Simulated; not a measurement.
# N on WS2 (001)

This session takes WS2 and sets out to cut and relax a (001) slab, then find where and how strongly N adsorbs.

The COD entry's cell or inner coordinates are ideal or old and differ from later refinements, so a difference from it is no clean test against experiment.

Computed with an electronic-structure code (DFT PBE+D3(BJ), scalar-relativistic, plane waves, PAW, unless a step's input says otherwise).

2 further runs of the same task are left out: 2 set aside as unsound or not needed.

### 1 The starting structure

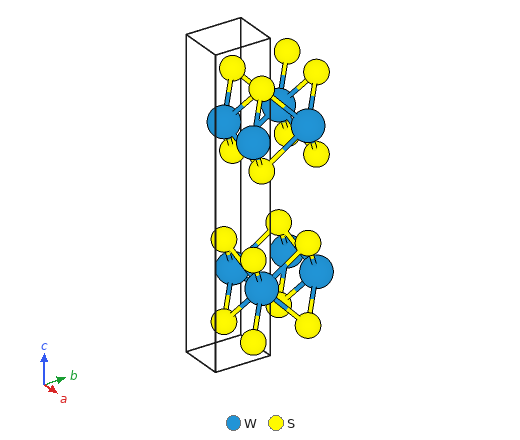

Start, viewed slightly off an axis; tungsten blue, sulfur yellow. 2×2×1 cells are drawn.

Coordinates:

```xyz
6
Lattice="3.1542 0.0000 0.0000 -1.5771 2.7316 0.0000 0.0000 0.0000 12.1399" Properties=species:S:1:pos:R:3 pbc="T T T"
W     0.0000    1.8211    3.0350
W     1.5771    0.9105    9.1049
S     0.0000    1.8211    7.5302
S     1.5771    0.9105    1.4603
S     0.0000    1.8211   10.6796
S     1.5771    0.9105    4.6097
```

It is the result of an earlier relaxation at this level (volume 17.43 Å³/atom; gap on the mesh: 0.89 eV).

### 2 The slab

Miller indices refer to the conventional cell of the relaxed bulk, P6_3/mmc (No. 194): a = 3.154 Å, b = 3.154 Å, c = 12.140 Å, α = 90.00°, β = 90.00°, γ = 120.00°.

A (001) slab, 27.4 Å thick as cut, with 17 Å of vacuum; its outer planes are S (top) and S (bottom).

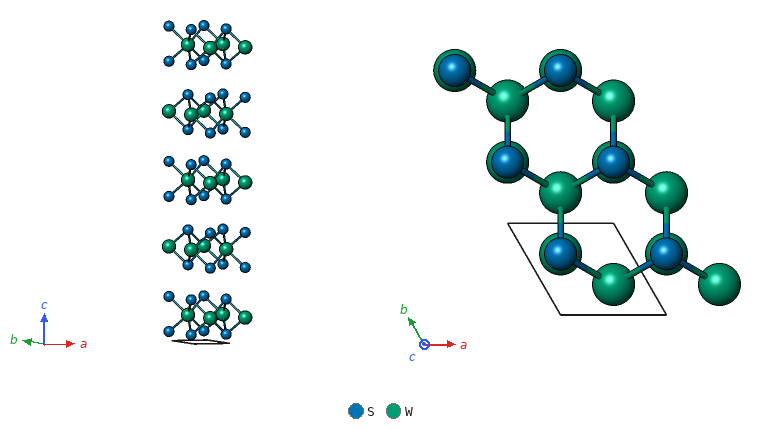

The slab as cut, seen from the side (left, normal up) and from above (right); sulfur blue, tungsten teal. 2×3 surface cells are drawn (two deep in side views), with atoms on the cell's edges repeated; the outline under the slab is one cell, and the vacuum is left out.

### 3 The clean surface, relaxed

Contents of input.yaml:

```yaml
crystal:
  lattice:
    - [3.1542063715, 0.0, 0.0]
    - [-1.5771031858, 2.7316228465, 0.0]
    - [0.0, 0.0, 44.4292016875]
  atoms:
    - { symbol: S, position: [0.3333333333, 0.6666666667, 0.191315614] }
    - { symbol: W, position: [0.6666666667, 0.3333333333, 0.2267584925] }
    - { symbol: S, position: [0.3333333333, 0.6666666667, 0.2622013711] }
    - { symbol: S, position: [0.6666666667, 0.3333333333, 0.3279363677] }
    - { symbol: W, position: [0.3333333333, 0.6666666667, 0.3633792463] }
    - { symbol: S, position: [0.6666666667, 0.3333333333, 0.3988221248] }
    - { symbol: S, position: [0.3333333333, 0.6666666667, 0.4645571214] }
    - { symbol: W, position: [0.6666666667, 0.3333333333, 0.5] }
    - { symbol: S, position: [0.3333333333, 0.6666666667, 0.5354428786] }
    - { symbol: S, position: [0.6666666667, 0.3333333333, 0.6011778752] }
    - { symbol: W, position: [0.3333333333, 0.6666666667, 0.6366207537] }
    - { symbol: S, position: [0.6666666667, 0.3333333333, 0.6720636323] }
    - { symbol: S, position: [0.3333333333, 0.6666666667, 0.7377986289] }
    - { symbol: W, position: [0.6666666667, 0.3333333333, 0.7732415075] }
    - { symbol: S, position: [0.3333333333, 0.6666666667, 0.808684386] }
basis:
  ecutwfc: 420
kpoints:
  mp_grid: { grid: [9, 9, 1] }
hamiltonian:
  xc: pbe
  dispersion: d3bj
scf:
  occupations: { method: gaussian, width: 0.05 }
output:
  forces: true
  eigenvalues: true
relax:
  adjacent_minimum: "off"
  f_tol: 0.03
  max_steps: 70
  constraints: [{ sites: [0, 1, 2, 3, 4, 5, 6] }]
efield:
  axis: 3
  dipole_correction: true
  ramp_width: 0.04
```

The run is started by

```bash
> dft run input.yaml --threads 4 --pin off --max-ram 10240MiB --backend cpu --events-out ev --progress --plain --runs-dir out
```

Standard output:

```text
Warning: RAYON_NUM_THREADS=4 ignored (pool sized by the plan → 4); use --threads N
Engine: dft, x86_64-unknown-linux-gnu
Pseudopotentials: kind: paw
Pseudopotential: S, paw, valence charge 6, recommended cutoff 420 eV (normal), S.paw
Pseudopotential: W, paw, valence charge 14, recommended cutoff 420 eV (normal), W.paw
Functional definition: PBE
  parameter kappa = 0.804
  parameter beta = 0.06672455060314922
  exchange = pbe_x(kappa = kappa, mu = beta*pi^2/3)
  correlation = pbe_c(beta = beta)
Crystal: 15 atoms, lattice volume = 382.807 Å³
Basis set: ecut = 420 eV, 7397 PW (Γ), exchange–correlation on 48×48×600 points (8 copies of the dense FFT grid, shifted against one another)
Bands: 80, of which v1, the nominal top of the filled ones, is band 65 counted from 1 (64 counted from 0)
Symmetry: 6 space group operations
k-points: 12 of 81 (time reversal used)
Non-local potential: S, projectors of the file, l = 0: 2, l = 1: 2, l = 2: 2
Non-local potential: W, projectors of the file, l = 0: 3, l = 1: 2, l = 2: 2, l = 3: 1
PAW form: soft (Blöchl's): semilocal exchange-correlation on the pseudo side does not see the compensation charge
PAW one-centre angular grid: S, 110 points (default); XC on 64 Gauss nodes
PAW one-centre angular grid: W, 590 points (default); XC on 64 Gauss nodes
Initial density: superposition of atomic densities (neutral atoms: chi_scale 0, normalization atom), corrected by the library's trained network
Initial wavefunctions: pseudopotential atomic-orbital guess
Functional: x = pbe(κ = 0.804, μ = 0.2195149727645171), c = pbe(β = 0.06672455060314922)
SCF iter   1: F=—  HF=-60962.961829 eV  |F-HF|=—  |Δ(HF+E_count)|=         —  Δρ=4.43e-3  dr2=7.90e-2  ethr=1.77e-3  p=0.000 e·Å  D=2.68e-13 V/Å  ΔV_dip=-0.00 eV  dr2_dipole=1.57e-6  V_vac-E_F(+/−)=4.53/4.53 eV  ⟨swp⟩=7.4  Hψ=4458  notcnv=0
efield: sawtooth ramp at fractional position 0.9800 (placed from the atoms, in the widest stretch of the axis that holds none; the zero of the levels goes with the place), width 0.0400; the density the first Hamiltonian is built on has a dipole p = 0.000 e·Å; the dipole correction subtracts the counter field D = 2.68e-13 V/Å, which shifts the + side's vacuum level by -0.00 eV against the − side's; the planar-averaged density in the ramp window peaks in size at 4.3e-5 e/Å³
preconditioner: auto → Resta (q_TF=auto, 2.279 Å⁻¹)  ε∞=5.6  [insulator: Δε(μ)=1.065 eV  Ē_g=8.439 eV  σ=0.050 eV  W_gap=1.00  n_scr=32 (ndim 8)  ℏωp=18.0 eV  f_vac=0.315  D(μ)=0.00/eV (n_scr^D=0)  ε∞_Penn≈5.6  vacuum switching on, ρ_ref=5.2e-3 e/Å³]
SCF iter   2: F=—  HF=-60962.971270 eV  |F-HF|=—  |Δ(HF+E_count)|=   9.44e-3  Δρ=2.40e-3  dr2=1.11e-2  ethr=6.08e-5  p=-0.000 e·Å  D=-1.13e-4 V/Å  ΔV_dip=0.01 eV  dr2_dipole=1.41e-6  V_vac-E_F(+/−)=4.64/4.64 eV  ⟨swp⟩=2.2  Hψ=1723  notcnv=0  defer=86
SCF iter   3: F=—  HF=-60962.978688 eV  |F-HF|=—  |Δ(HF+E_count)|=   7.42e-3  Δρ=1.28e-3  dr2=2.77e-3  ethr=8.50e-6  p=-0.000 e·Å  D=-3.33e-6 V/Å  ΔV_dip=0.00 eV  dr2_dipole=6.13e-8  V_vac-E_F(+/−)=4.56/4.56 eV  ⟨swp⟩=2.0  Hψ=1265  notcnv=0  defer=86
SCF iter   4: F=—  HF=-60962.982217 eV  |F-HF|=—  |Δ(HF+E_count)|=   3.53e-3  Δρ=1.41e-4  dr2=2.80e-4  ethr=2.13e-6  p=-0.000 e·Å  D=-3.33e-5 V/Å  ΔV_dip=0.00 eV  dr2_dipole=3.01e-7  V_vac-E_F(+/−)=4.54/4.54 eV  ⟨swp⟩=2.1  Hψ=1413  notcnv=0  defer=86
SCF iter   5: F=—  HF=-60962.982198 eV  |F-HF|=—  |Δ(HF+E_count)|=   1.92e-5  Δρ=6.86e-5  dr2=4.51e-5  ethr=2.16e-7  p=0.000 e·Å  D=1.34e-5 V/Å  ΔV_dip=-0.00 eV  dr2_dipole=3.54e-8  V_vac-E_F(+/−)=4.53/4.53 eV  ⟨swp⟩=2.9  Hψ=1723  notcnv=0  defer=89
SCF iter   6: F=-60962.982195 eV  HF=-60962.982198 eV  |F-HF|=2.97e-6  |Δ(HF+E_count)|=   1.03e-7  Δρ=2.49e-5  dr2=6.43e-6  ethr=1.73e-8  p=-0.000 e·Å  D=-7.13e-6 V/Å  ΔV_dip=0.00 eV  dr2_dipole=5.43e-9  V_vac-E_F(+/−)=4.52/4.52 eV  ⟨swp⟩=12.0  Hψ=4847  notcnv=0
SCF 1 converged in 6 iterations: F = -60962.982195 eV  dr2 = 6.43e-6
relax step   1: F+E_penalty+E_count = -60962.98219511 eV  Δ(F+E_penalty+E_count) = +0.000e0 eV  max|allowed force component| = 5.107e-2 eV/Å  Δτ_max = 0.0000 Å  (6 SCF iters, dr2 threshold 2.25e-5 eV, accepted)
[... 13 lines left out ...]
relax step   2: F+E_penalty+E_count = -60962.98211979 eV  Δ(F+E_penalty+E_count) = +7.533e-5 eV  max|allowed force component| = 2.015e-2 eV/Å  Δτ_max = 0.0199 Å  (7 SCF iters, rejected (line search))
[... 10 lines left out ...]
relax step   3: F+E_penalty+E_count = -60962.98219715 eV  Δ(F+E_penalty+E_count) = -2.037e-6 eV  max|allowed force component| = 5.090e-2 eV/Å  Δτ_max = 0.0000 Å  (7 SCF iters, accepted)
[... 8 lines left out ...]
relax step   4: F+E_penalty+E_count = -60962.98213782 eV  Δ(F+E_penalty+E_count) = +5.933e-5 eV  max|allowed force component| = 2.004e-2 eV/Å  Δτ_max = 0.0191 Å  (6 SCF iters, rejected (line search))
[... 9 lines left out ...]
relax step   5: F+E_penalty+E_count = -60962.98229112 eV  Δ(F+E_penalty+E_count) = -9.397e-5 eV  max|allowed force component| = 4.459e-3 eV/Å  Δτ_max = 0.0092 Å  (6 SCF iters, accepted)
SCF converged after 6 iterations
Free energy (F): -60962.982291 eV
Harris-Foulkes:  -60962.982291 eV  (|F-HF|=6.19e-9)
Internal energy: -60962.982291 eV  (E = F + TS)
E sigma→0 (E₀):  -60962.982291 eV
Fermi energy:    7.156036 eV
Dipole field:    D = 0.000062 V/Å  (p = 0.000132 e·Å, saw-weighted, corrected)
Work function:   Φ+ = 4.5128 eV   Φ− = 4.5156 eV
Levels:          The Fermi level and band energies are counted from a zero that moves with the ramp; work functions are not
--- Per-component energies (eV) ---
  E_band       = -1596.622635
  E_kinetic    = 3335.838060
  E_local      = -146675.172408  (includes V_loc(G=0)·N_el)
  E_nonlocal   = 286.949804
  E_hartree    = 72104.601214
  E_xc         = -2312.706054
  E_vxc        = -2077.805026  (∫ρ·V_xc dr)
  E_paw        = -48815.814811  (= ΣΔE_a)
  E_vpaw       = -675.639530  (= ΣTr[D̂ρ^β])
  E_aug_tail   = -0.000313  (compensation charges beyond the density's cutoff)
  E_efield     = 0.000000  (sawtooth field / dipole correction)
  E_vefield    = -0.000010  (∫n·V_field dr)
  E_ewald      = 61119.460184
  E_disp       = -6.137967  (pairwise vdW)
  E_smearing   = -0.000000  (= −TS)
  E_closure    = 0.000000  (closes the sum)
  Σ components = -60962.982291   (vs F -60962.982291, Δ=0.00e0)
--- Forces (eV/Å), atoms counted from 1 ---
  atom   1  S     -0.00000000     0.00000000    -0.05093830
  atom   2  W      0.00000000     0.00000000     0.03066899
  atom   3  S     -0.00000000    -0.00000000     0.01543004
  atom   4  S     -0.00000000    -0.00000000     0.00157458
  atom   5  W      0.00000000    -0.00000000     0.00157133
  atom   6  S      0.00000000     0.00000000     0.00023949
  atom   7  S      0.00000000     0.00000000    -0.00089779
  atom   8  W      0.00000000     0.00000000     0.00002481
  atom   9  S     -0.00000000     0.00000000     0.00036029
  atom  10  S      0.00000000    -0.00000000    -0.00043741
  atom  11  W      0.00000000    -0.00000000     0.00008818
  atom  12  S      0.00000000     0.00000000     0.00170980
  atom  13  S     -0.00000000    -0.00000000     0.00052687
  atom  14  W      0.00000000     0.00000000    -0.00436095
  atom  15  S     -0.00000000     0.00000000     0.00445876
  max |Σ_I F_I| component: 1.87e-5 eV/Å
--- Band table (eV; the first three rows and the last of 12) ---
  k-point 0: bands = ["-67.9371", "-67.9370", "-67.9367", "-67.9339", "-67.9336", "-32.2380", "-32.2379", "-32.2376", "-32.2343", "-32.2338", "-32.0557", "-32.0557", "-32.0556", "-32.0556", "-32.0553", "-32.0553", "-32.0514", "-32.0514", "-32.0506", "-32.0506", "-9.0370", "-8.9835", "-8.9102", "-8.8373", "-8.7882", "-7.5036", "-7.3908", "-7.2541", "-7.1311", "-7.0482", "-1.0405", "-0.8390", "-0.5527", "-0.2446", "-0.0010", "2.8106", "3.1388", "3.1388", "3.1446", "3.1446", "3.1510", "3.1510", "3.1584", "3.1584", "3.1690", "3.1690", "3.2016", "3.7268", "4.3049", "4.3691", "4.3691", "4.3865", "4.3865", "4.4073", "4.4073", "4.4243", "4.4243", "4.4320", "4.4320", "4.8742", "5.4863", "5.8994", "6.2402", "6.4755", "6.6105", "8.8916", "8.8916", "8.8924", "8.8924", "8.9003", "8.9003", "8.9082", "8.9082", "8.9239", "8.9239", "8.9593", "8.9593", "9.0078", "9.0078", "9.0618"]
[... 3 lines left out ...]
--- Relaxed structure (5 steps of the walk, 3 accepted, 0 SCFs on fresh bases) ---
  F+E_penalty+E_count = -60962.98229112 eV   max|allowed force component| = 4.459e-3 eV/Å
  atoms:
    - { symbol: S, position: [0.33333333333333337, 0.6666666666666666, 0.19131561400000002] }
    - { symbol: W, position: [0.6666666666666667, 0.33333333333333337, 0.22675849250000002] }
    - { symbol: S, position: [0.33333333333333337, 0.6666666666666666, 0.2622013711000001] }
    - { symbol: S, position: [0.6666666666666667, 0.33333333333333337, 0.32793636770000006] }
    - { symbol: W, position: [0.33333333333333337, 0.6666666666666666, 0.36337924630000007] }
    - { symbol: S, position: [0.6666666666666667, 0.33333333333333337, 0.3988221248] }
    - { symbol: S, position: [0.33333333333333337, 0.6666666666666666, 0.4645571214] }
    - { symbol: W, position: [0.6666666666666667, 0.33333333333333337, 0.4999984885054378] }
    - { symbol: S, position: [0.33333333333333337, 0.6666666666666666, 0.5354400371472608] }
    - { symbol: S, position: [0.6666666666666667, 0.33333333333333337, 0.6011550518998798] }
    - { symbol: W, position: [0.33333333333333337, 0.6666666666666666, 0.6365972207317471] }
    - { symbol: S, position: [0.6666666666666667, 0.33333333333333337, 0.6720404285716555] }
    - { symbol: S, position: [0.33333333333333337, 0.6666666666666666, 0.7379319497664768] }
    - { symbol: W, position: [0.6666666666666667, 0.33333333333333337, 0.7733934515053679] }
    - { symbol: S, position: [0.33333333333333337, 0.6666666666666666, 0.8088918937761685] }
```

It took 18 s on 4 threads of AMD EPYC 9R45 (Zen 5), shared host; peak memory 1.1 GiB.

Relaxation path:

| step | energy from step 1 (eV/cell) | largest force component (eV/Å) |
| --- | --- | --- |
| 1 | 0.0000 | 0.0511 |
| 2 | 0.0001 | 0.0201 |
| 3 | 0.0000 | 0.0509 |
| 4 | 0.0001 | 0.0200 |
| 5 | -0.0001 | 0.0045 |

Step 1 is the start. Steps 2, 4 were tried and not accepted.

The cell repeats along c, and a dipole correction in the vacuum removes the field between the copies.

Atoms 1, 2, 3, 4, 5, 6, 7 (counted from 1; the input counts from 0) are held at their places.

This gives gap on the mesh 1.10 eV; ionisation potential 5.06 eV; electron affinity 3.96 eV.

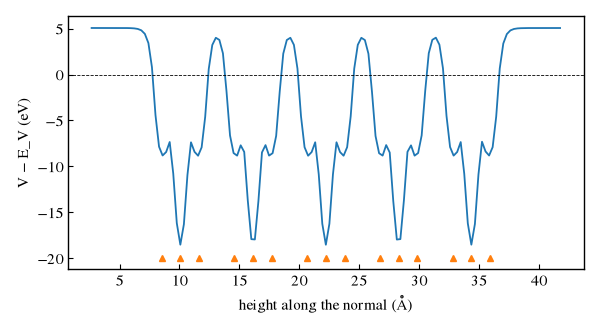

Plane-averaged electrostatic potential energy of an electron across the slab, counted from the valence-band top; triangles mark the atomic planes. The flat parts are the vacuum levels.

(Part 1 of 3 ends here.)
